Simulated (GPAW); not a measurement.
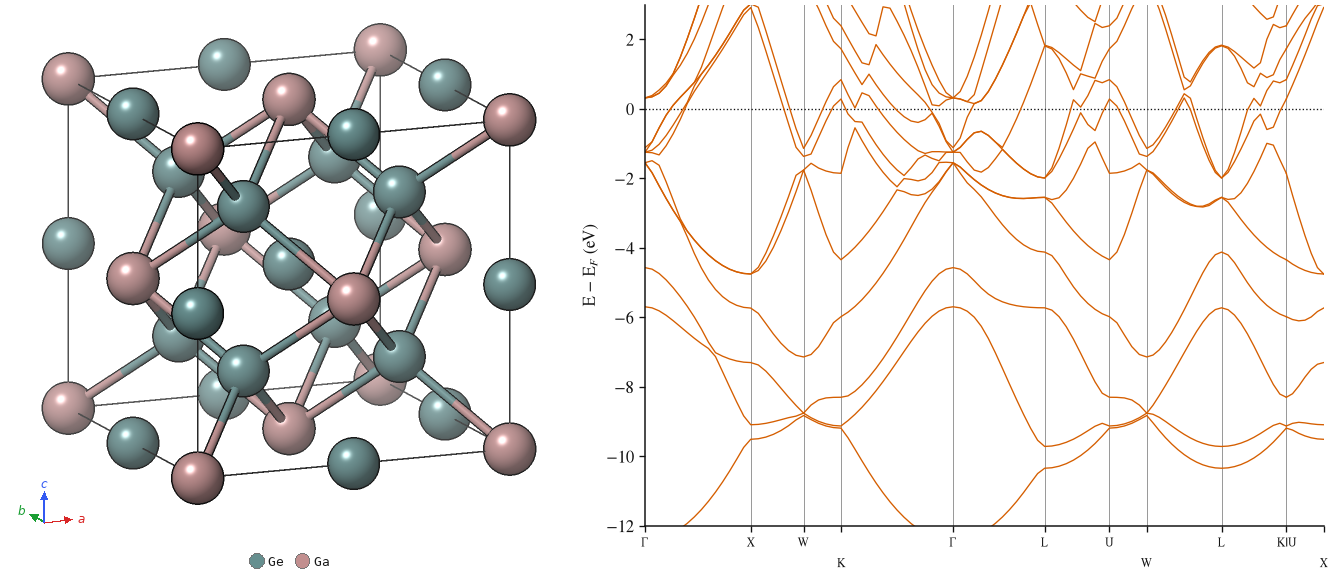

Band structure, beside the structure. Energies are counted from the Fermi level.

The material is GaGe3, space group Fm-3m (No. 225), 4 atoms in the primitive cell; cubic a = 6.774 Å.

Method: PBEsol, PAW data sets generated in the run's folder for this functional, no spin polarisation, no spin-orbit coupling, 7×7×7 k mesh, 600 eV cutoff, Fermi-Dirac smearing of 0.05 eV (GPAW).

Metal, semiconductor or insulator?

A metal: bands cross the Fermi level along this path.

Which levels at U lie nearest to the Fermi level?

At U the nearest levels lie 1.85 eV below and 0.28 eV above the Fermi level.

The cell is at −4 GPa in this functional. The cell comes from a database of computed structures, and whether it is the stable form of this composition wasn't checked. Bands are joined in order of energy, so crossings between the computed points show as kinks or gaps.

The PBEsol band structure behind this (4 atoms in its input) needed 59 s of wall time on one thread of Intel Xeon Platinum 8488C (Sapphire Rapids). The host was shared with other jobs, which can slow a run.
